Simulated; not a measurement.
# MnCuAs: which magnetic order is lowest

Does MnCuAs prefer parallel or opposed moments?

Main program and level: unnamed code; PBE; plane-wave spin-polarised DFT, collinear, default PAW files, self-consistent single point.

In doubt: warnings of the run leave room for a lower electronic state (steps 2, 4), so energies may not be the lowest and differences between runs may mislead.

## (1) The starting structure

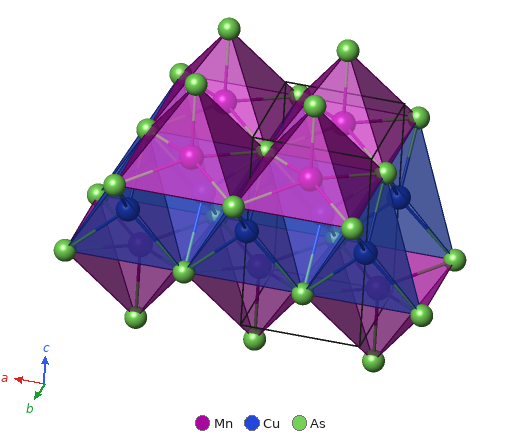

Start, viewed from a free direction; manganese purple, copper blue, arsenic green. 2×1×1 cells are drawn. Some periodic images of atoms are drawn too.

## (2) Run 1 (ferro ++)

A self-consistent run from these starting moments shows which magnetic state they lead to.

All moments start parallel, the simplest order.

The input, input.yaml:

```yaml
crystal:
  lattice:
    - [3.699491, 0.0, 0.0]
    - [0.0, 3.699491, 0.0]
    - [0.0, 0.0, 6.408422]
  atoms:
    - { symbol: Mn, position: [0.0, 0.5, 0.16402], spin: 3.5 }
    - { symbol: Mn, position: [0.5, 0.0, 0.83598], spin: 3.5 }
    - { symbol: Cu, position: [0.0, 0.0, 0.5] }
    - { symbol: Cu, position: [0.5, 0.5, 0.5] }
    - { symbol: As, position: [0.0, 0.5, 0.776246] }
    - { symbol: As, position: [0.5, 0.0, 0.223754] }
magnetization:
  spin_polarized: true
kpoints:
  mp_grid: { grid: [10, 10, 6] }
hamiltonian:
  xc: pbe
scf:
  occupations: { method: fermi_dirac, width: 0.1 }
checkpoint:
  write: ground.run
  compress: false
  write_wavefunctions: false
  write_every: 100000
```

Command:

```bash
dft run input.yaml --threads 4 --pin off --max-ram 8192MiB --backend cpu --events-out ev --progress --plain --runs-dir out
```

Numbers of over 12 decimals in the logs are rounded to 6 here.

Log:

```text
Engine: dft, aarch64-unknown-linux-gnu
Pseudopotentials: kind: paw
Pseudopotential: Mn, paw, valence charge 15, recommended cutoff 420 eV (normal), Mn.paw
Pseudopotential: Cu, paw, valence charge 19, recommended cutoff 420 eV (normal), Cu.paw
Pseudopotential: As, paw, valence charge 15, recommended cutoff 420 eV (normal), As.paw
Functional definition: PBE
  parameter kappa = 0.804
  parameter beta = 0.066725
  exchange = pbe_x(kappa = kappa, mu = beta*pi^2/3)
  correlation = pbe_c(beta = beta)
Crystal: 6 atoms, lattice volume = 87.707 Å³
Basis set: ecut = 420 eV, 1717 PW (Γ)
Bands: 63, of which v1, the nominal top of the filled ones, is band 49 counted from 1 (48 counted from 0)
Symmetry: 16 space group operations
Space group: P4/nmm (ITA 129), of the structure as read, at distance tolerance 4.4e-5 Å
Magnetic group: BNS 129.411 (UNI 1071), of the structure as read, at distance tolerance 4.4e-5 Å
k-points: 84 of 600
Non-local potential: Mn, projectors of the file, l = 0: 3, l = 1: 2, l = 2: 3, l = 3: 1
Non-local potential: Cu, projectors of the file, l = 0: 3, l = 1: 2, l = 2: 3, l = 3: 1
Non-local potential: As, projectors of the file, l = 0: 2, l = 1: 2, l = 2: 3, l = 3: 1
PAW form: soft (Blöchl's): semilocal exchange-correlation on the pseudo side does not see the compensation charge
PAW one-centre angular grid: Mn, 590 points (default); XC on 64 Gauss nodes
PAW one-centre angular grid: Cu, 590 points (default); XC on 64 Gauss nodes
PAW one-centre angular grid: As, 590 points (default); XC on 64 Gauss nodes
Initial density: superposition of atomic densities (chi_scale 0.1, normalization cell)
Starting moments: Σ|m| = 7 μB on 2 of 6 sites
Initial wavefunctions: pseudopotential atomic-orbital guess
Functional: x = pbe(κ = 0.804, μ = 0.219515), c = pbe(β = 0.066725)
SCF iter   1: F=—  HF=-30761.538383 eV  |F-HF|=—  |Δ(HF+E_count)|=         —  Δρ=1.26e-1 (↑1.05e-1 ↓1.26e-1)  dr2=4.07e1  dr2_m=3.88e-1  M=7.364 μB ∫|m|=7.642 μB  β_m=0.30  ethr=3.10e-3  ⟨swp⟩=5.0  Hψ=32553  notcnv=0  defer=71
Mixer restart at iter 1: flushing history
preconditioner: auto → Kerker (q_TF=auto, 2.779 Å⁻¹)  [metal: Δε(μ)=0.008 eV  Ē_g=7.494 eV  σ=0.100 eV  W_gap=0.02  n_scr=36 (ndim 8)  ℏωp=26.9 eV  f_vac=0.000  D(μ)=5.41/eV (n_scr^D=46)]
spin=Collinear: Kerker preconditioning applied to the charge; magnetization (m = ρ↑ − ρ↓) channel mixes plain (no charge-response kernel on spin).
SCF iter   2: F=—  HF=-30760.976452 eV  |F-HF|=—  |Δ(HF+E_count)|=   5.62e-1  Δρ=3.54e-2 (↑3.42e-2 ↓3.54e-2)  dr2=1.22e0  dr2_m=1.64e-1  M=7.316 μB ∫|m|=7.641 μB  β_m=0.27  ethr=3.10e-3  ⟨swp⟩=3.1  Hψ=26687  notcnv=0  defer=378
SCF iter   3: F=—  HF=-30760.066950 eV  |F-HF|=—  |Δ(HF+E_count)|=   9.10e-1  Δρ=1.99e-2 (↑1.99e-2 ↓1.66e-2)  dr2=1.20e0  dr2_m=1.13e-1  M=7.315 μB ∫|m|=7.651 μB  β_m=0.41  ethr=1.25e-3  ⟨swp⟩=2.2  Hψ=22472  notcnv=0  defer=464
SCF iter   4: F=—  HF=-30760.304899 eV  |F-HF|=—  |Δ(HF+E_count)|=   2.38e-1  Δρ=1.03e-2 (↑9.37e-3 ↓1.03e-2)  dr2=6.72e-1  dr2_m=4.52e-3  M=7.203 μB ∫|m|=7.594 μB  β_m=0.51  ethr=1.23e-3  ⟨swp⟩=2.1  Hψ=14872  notcnv=0  defer=464
SCF iter   5: F=—  HF=-30760.349720 eV  |F-HF|=—  |Δ(HF+E_count)|=   4.48e-2  Δρ=4.14e-3 (↑3.04e-3 ↓4.14e-3)  dr2=1.04e-1  dr2_m=2.77e-3  M=7.131 μB ∫|m|=7.554 μB  β_m=0.75  ethr=6.85e-4  ⟨swp⟩=2.0  Hψ=13506  notcnv=0  defer=466
SCF iter   6: F=—  HF=-30760.345099 eV  |F-HF|=—  |Δ(HF+E_count)|=         —  Δρ=2.78e-3 (↑1.63e-3 ↓2.78e-3)  dr2=9.20e-3  dr2_m=7.89e-4  M=7.129 μB ∫|m|=7.560 μB  β_m=0.75  ethr=1.06e-4  ⟨swp⟩=2.0  Hψ=15509  notcnv=0  defer=469
Mixer restart at iter 6: flushing history
SCF iter   7: F=—  HF=-30760.348553 eV  |F-HF|=—  |Δ(HF+E_count)|=   3.45e-3  Δρ=2.45e-3 (↑2.45e-3 ↓2.44e-3)  dr2=1.22e-2  dr2_m=6.31e-4  M=7.148 μB ∫|m|=7.578 μB  β_m=0.75  ethr=9.39e-6  ⟨swp⟩=2.0  Hψ=21249  notcnv=0  defer=469
SCF iter   8: F=—  HF=-30760.346424 eV  |F-HF|=—  |Δ(HF+E_count)|=   2.13e-3  Δρ=1.69e-3 (↑1.28e-3 ↓1.69e-3)  dr2=4.33e-3  dr2_m=2.77e-4  M=7.151 μB ∫|m|=7.582 μB  β_m=0.69  ethr=9.39e-6  ⟨swp⟩=2.0  Hψ=19472  notcnv=0  defer=469
SCF iter   9: F=—  HF=-30760.345780 eV  |F-HF|=—  |Δ(HF+E_count)|=   6.45e-4  Δρ=3.53e-4 (↑1.25e-4 ↓3.53e-4)  dr2=2.22e-4  dr2_m=1.96e-5  M=7.156 μB ∫|m|=7.586 μB  β_m=0.67  ethr=4.42e-6  ⟨swp⟩=2.0  Hψ=13354  notcnv=0  defer=469
SCF iter  10: F=—  HF=-30760.345713 eV  |F-HF|=—  |Δ(HF+E_count)|=   6.67e-5  Δρ=2.22e-4 (↑2.22e-4 ↓1.26e-4)  dr2=9.60e-5  dr2_m=9.33e-6  M=7.159 μB ∫|m|=7.589 μB  β_m=0.70  ethr=2.27e-7  ⟨swp⟩=2.0  Hψ=16785  notcnv=0  defer=469
SCF iter  11: F=—  HF=-30760.345704 eV  |F-HF|=—  |Δ(HF+E_count)|=   8.41e-6  Δρ=7.03e-5 (↑7.00e-5 ↓7.03e-5)  dr2=2.56e-5  dr2_m=5.85e-8  M=7.158 μB ∫|m|=7.588 μB  β_m=0.63  ethr=9.80e-8  ⟨swp⟩=1.8  Hψ=11276  notcnv=0  defer=469
SCF iter  12: F=—  HF=-30760.345699 eV  |F-HF|=—  |Δ(HF+E_count)|=   5.06e-6  Δρ=4.22e-5 (↑4.22e-5 ↓2.46e-5)  dr2=7.74e-6  dr2_m=1.24e-7  M=7.158 μB ∫|m|=7.589 μB  β_m=0.61  ethr=2.62e-8  ⟨swp⟩=2.1  Hψ=15011  notcnv=0  defer=469
SCF iter  13: F=—  HF=-30760.345699 eV  |F-HF|=—  |Δ(HF+E_count)|=   5.20e-7  Δρ=1.29e-5 (↑9.23e-6 ↓1.29e-5)  dr2=6.17e-7  dr2_m=1.06e-8  M=7.158 μB ∫|m|=7.588 μB  β_m=0.81  ethr=7.90e-9  ⟨swp⟩=1.6  Hψ=10899  notcnv=0  defer=469
SCF iter  14: F=—  HF=-30760.345699 eV  |F-HF|=—  |Δ(HF+E_count)|=   1.14e-7  Δρ=9.81e-6 (↑8.81e-6 ↓9.81e-6)  dr2=3.24e-7  dr2_m=4.32e-10  M=7.158 μB ∫|m|=7.588 μB  β_m=0.90  ethr=6.30e-10  ⟨swp⟩=2.0  Hψ=13254  notcnv=0  defer=469
SCF iter  15: F=-30760.345699 eV  HF=-30760.345699 eV  |F-HF|=4.96e-8  |Δ(HF+E_count)|=   2.50e-8  Δρ=6.46e-6 (↑2.42e-6 ↓6.46e-6)  dr2=5.93e-8  dr2_m=4.24e-9  M=7.158 μB ∫|m|=7.588 μB  ethr=1.02e-10  ⟨swp⟩=1.8  Hψ=22597  notcnv=0
SCF 1 converged in 15 iterations: F = -30760.345699 eV  dr2 = 5.93e-8
  greatest PAW one-centre occupation: 1.002 electrons in one spin orbital (limit 2), on the Mn atom at site 1 (counted from 0), in its partial waves of l = 1
WARN: an SCF from antiferromagnetic starting moments (-3.50, 3.50, 0.00, 0.00, 0.00, 0.00 Bohr magnetons, atom by atom) was not made, by what the run has read of turns of its moments that order reads lower: the deck asks for what bars it, or types moments that do (magnetization.spin_polarized, in the input reference, names some of the keys), or the run goes by scf.lower_state_search: light, the default, which as a rule tries one only behind a close that has lost an order of both signs, or on which an open d or half-filled 4f shell of a PAW file has lost a moment that was set nearer to Hund's than to what is left; [rest of the remark cut]
SCF converged after 15 iterations
Magnetization: 7.1577 μB (52.5789 up, 45.4211 down)
Absolute magnetization: 7.5949 μB (∫|ρ↑−ρ↓|, with the PAW one-centre terms)
Spin contamination: 0.2980 ħ² per cell (⟨S²⟩ above its minimum at these occupations)
Per-site moments (μB) at R_I (Å): [(3.372719, 1.025071), (3.372719, 1.025071), (0.036485, 1.056155), (0.036485, 1.056155), (-0.026265, 1.025071), (-0.026265, 1.025071)]
Free energy (F): -30760.345699 eV
Harris-Foulkes:  -30760.345699 eV  (|F-HF|=4.96e-8)
Internal energy: -30760.223438 eV  (E = F + TS)
E sigma→0 (E₀):  -30760.284568 eV
Entropy (-TS):   -0.122261 eV (-20.377 meV/atom)
Fermi energy:    15.376416 eV
--- Per-component energies (eV) ---
  E_band       = -1597.137285
  E_kinetic    = 1414.930482
  E_local      = -16235.963497  (includes V_loc(G=0)·N_el)
  E_nonlocal   = -56.578850
  E_hartree    = 7511.693073
  E_xc         = -562.710055
  E_vxc        = -677.970240  (∫ρ·V_xc dr)
  E_paw        = -9613.123085  (= ΣΔE_a)
  E_vpaw       = -1064.963949  (= ΣTr[D̂ρ^β])
  E_aug_tail   = 0.000504  (compensation charges beyond the density's cutoff)
  E_ewald      = -13218.472009
  E_smearing   = -0.122261  (= −TS)
  E_closure    = -0.000000  (closes the sum)
  Σ components = -30760.345699   (vs F -30760.345699, Δ=0.00e0)
```

Elapsed: 19 s, on 4 threads of Arm Neoverse V2, shared host; peak memory 0.93 GiB; 74 s of CPU time.

Site moment by atom:

```tsv
atom	site moment (μB)
Mn1	3.37
Mn2	3.37
Cu3	0.04
Cu4	0.04
As5	-0.03
As6	-0.03
```

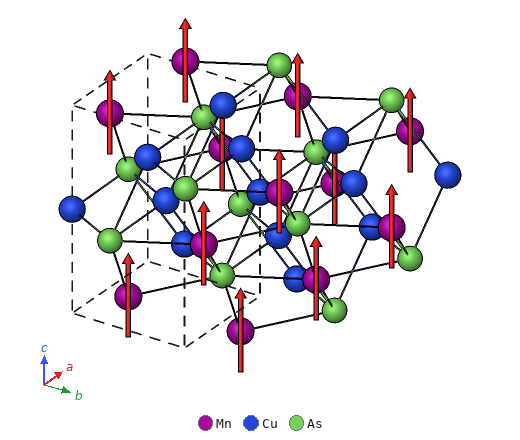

Site moment as arrows, the longest 3.37 μB. Up and down stand for the sign. Arrows give size and sign along the axis of quantisation, drawn up and down the page. 2×2×1 cells are drawn. Some periodic images of atoms are drawn too.

The run ends ferromagnetic, with moments up to 3.37 μB.

## (3) Start 2: antiferro +−

Now an order with opposed moments, at the same cutoff and smearing.

input.yaml, as its differences from that of step 2:

```diff
@@ -7,3 +7,3 @@
     - { symbol: Mn, position: [0.0, 0.5, 0.16402], spin: 3.5 }
-    - { symbol: Mn, position: [0.5, 0.0, 0.83598], spin: 3.5 }
+    - { symbol: Mn, position: [0.5, 0.0, 0.83598], spin: -3.5 }
     - { symbol: Cu, position: [0.0, 0.0, 0.5] }
```

Log:

```text
[...]
Crystal: 6 atoms, lattice volume = 87.707 Å³
Basis set: ecut = 420 eV, 1717 PW (Γ)
Bands: 63, of which v1, the nominal top of the filled ones, is band 49 counted from 1 (48 counted from 0)
Symmetry: 8 space group operations
[...]
k-points: 84 of 600 (time reversal used)
[...]
Starting moments: Σ|m| = 7 μB on 2 of 6 sites
Starting magnetic order: antiferromagnet; an inversion exchanges its spin sublattices: spin-degenerate at every k-point
[...]
SCF iter   1: F=—  HF=-30761.762707 eV  |F-HF|=—  |Δ(HF+E_count)|=         —  Δρ=1.10e-1 (↑1.10e-1 ↓1.10e-1)  dr2=3.64e1  dr2_m=2.33e-1  M=-0.000 μB ∫|m|=7.461 μB  β_m=0.30  ethr=3.10e-3  ⟨swp⟩=4.8  Hψ=32849  notcnv=0  defer=140
[...]
SCF iter  14: F=-30760.640534 eV  HF=-30760.640534 eV  |F-HF|=2.50e-8  |Δ(HF+E_count)|=   1.67e-9  Δρ=2.87e-6 (↑2.57e-6 ↓2.87e-6)  dr2=2.62e-8  dr2_m=1.15e-10  M=-0.000 μB ∫|m|=7.572 μB  ethr=2.13e-11  ⟨swp⟩=1.9  Hψ=26444  notcnv=0
SCF 1 converged in 14 iterations: F = -30760.640534 eV  dr2 = 2.62e-8
[...]
SCF converged after 14 iterations
Magnetization: -0.0000 μB (49.0000 up, 49.0000 down)
Absolute magnetization: 7.6363 μB (∫|ρ↑−ρ↓|, with the PAW one-centre terms)
[...]
Per-site moments (μB) at R_I (Å): [(3.366005, 1.025071), (-3.366020, 1.025071), (-2.7679467315176775e-7, 1.056155), (-2.7679467280916024e-7, 1.056155), (0.0045611, 1.025071), (-0.00455818, 1.025071)]
Free energy (F): -30760.640534 eV
[...]
Internal energy: -30760.563928 eV  (E = F + TS)
E sigma→0 (E₀):  -30760.602231 eV
Entropy (-TS):   -0.076607 eV (-12.768 meV/atom)
Fermi energy:    15.525830 eV
[...]
```

Elapsed: 32 s, on 4 threads; peak memory 0.9 GiB; 2.1 min of CPU time.

Site moment by atom:

```tsv
atom	site moment (μB)
Mn1	3.37
Mn2	-3.37
Cu3	0.00
Cu4	0.00
As5	0.00
As6	0.00
```

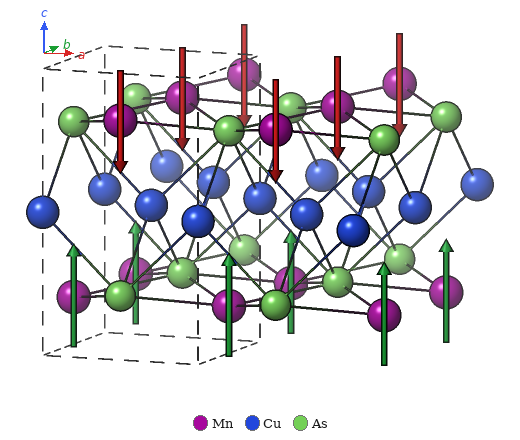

Site moment as arrows, the longest 3.37 μB. Up and down stand for the sign. Arrows give size and sign along the axis of quantisation, drawn up and down the page. The two directions have two colours. 2×2×1 cells are drawn. Some periodic images of atoms are drawn too.

The run ends antiferromagnetic, with moments up to 3.37 μB, 49.1 meV an atom below the first run in free energy.

## (4) Start 3: antiferro q=(0,0,1/2) +−+−

Wavevectors q are in fractions of the reciprocal vectors of the first cell as typed.

The cell is doubled to 12 atoms to hold this order.

input.yaml, the sections that differ from step 3:

```yaml
crystal:
  lattice:
    - [3.699491, 0.0, 0.0]
    - [0.0, 3.699491, 0.0]
    - [0.0, 0.0, 12.816844]
  atoms:
    - { symbol: Mn, position: [0.0, 0.5, 0.08201], spin: 3.5 }
    - { symbol: Mn, position: [0.0, 0.5, 0.58201], spin: -3.5 }
    - { symbol: Mn, position: [0.5, 0.0, 0.41799], spin: 3.5 }
    - { symbol: Mn, position: [0.5, 0.0, 0.91799], spin: -3.5 }
    - { symbol: Cu, position: [0.0, 0.0, 0.25] }
    - { symbol: Cu, position: [0.0, 0.0, 0.75] }
    - { symbol: Cu, position: [0.5, 0.5, 0.25] }
    - { symbol: Cu, position: [0.5, 0.5, 0.75] }
    - { symbol: As, position: [0.0, 0.5, 0.388123] }
    - { symbol: As, position: [0.0, 0.5, 0.888123] }
    - { symbol: As, position: [0.5, 0.0, 0.111877] }
    - { symbol: As, position: [0.5, 0.0, 0.611877] }
kpoints:
  mp_grid: { grid: [10, 10, 3] }
# magnetization, hamiltonian, scf, checkpoint: as in step 3
```

Log:

```text
[...]
Crystal: 12 atoms, lattice volume = 175.414 Å³
Basis set: ecut = 420 eV, 3427 PW (Γ)
Bands: 126, of which v1, the nominal top of the filled ones, is band 98 counted from 1 (97 counted from 0)
Symmetry: 16 space group operations
[...]
k-points: 42 of 300
[...]
Starting moments: Σ|m| = 14 μB on 4 of 12 sites
[...]
Free energy (F): -61521.160112 eV
[...]
Internal energy: -61520.981044 eV  (E = F + TS)
E sigma→0 (E₀):  -61521.070578 eV
Entropy (-TS):   -0.179068 eV (-14.922 meV/atom)
Fermi energy:    15.520149 eV
[...]
[key lines of the parts left out:]
SCF converged after 13 iterations
Magnetization: 0.0000 μB (98.0000 up, 98.0000 down)
```

Wall time 31 s (4 threads); peak memory 1.6 GiB; 2 min of CPU time.

Site moment by atom:

```tsv
atom	site moment (μB)
Mn1	3.38
Mn2	-3.38
Mn3	3.38
Mn4	-3.38
Cu5	0.04
Cu6	-0.04
Cu7	0.04
Cu8	-0.04
As9	0.02
As10	-0.02
As11	0.02
As12	-0.02
```

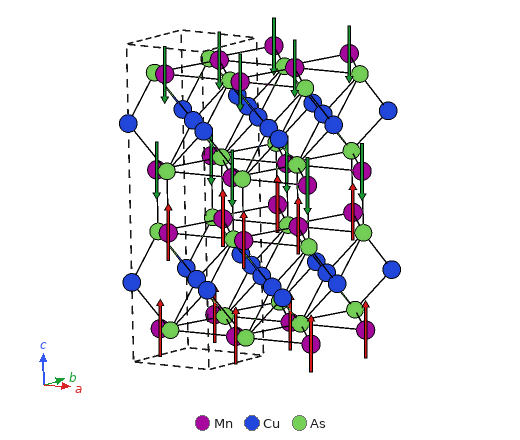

Site moment as arrows, the longest 3.38 μB. Up and down stand for the sign. Arrows give size and sign along the axis of quantisation, drawn up and down the page. The two directions have two colours. 2×2×1 cells are drawn. Some periodic images of atoms are drawn too.

The run ends antiferromagnetic, with moments up to 3.38 μB, 39.1 meV an atom below the first run in free energy.

(Part 1 of 2 ends here.)

[Logs and program files are shortened in this print: banners, set-up blocks, solver, clock and traceback lines can be left out without a mark of their own.]

[Logs are printed without paths, hosts, clocks, repeated set-up lines and the standing remarks that a program may print on its own settings, such as how far it seeks lower states.]

[Hosts, paths, dates, database ids (printed as entryN), source tags and the programs' standing remarks are cut or masked in the printed files.]

[Where a cell is said to come from a database of computed structures, the database is the Materials Project.]
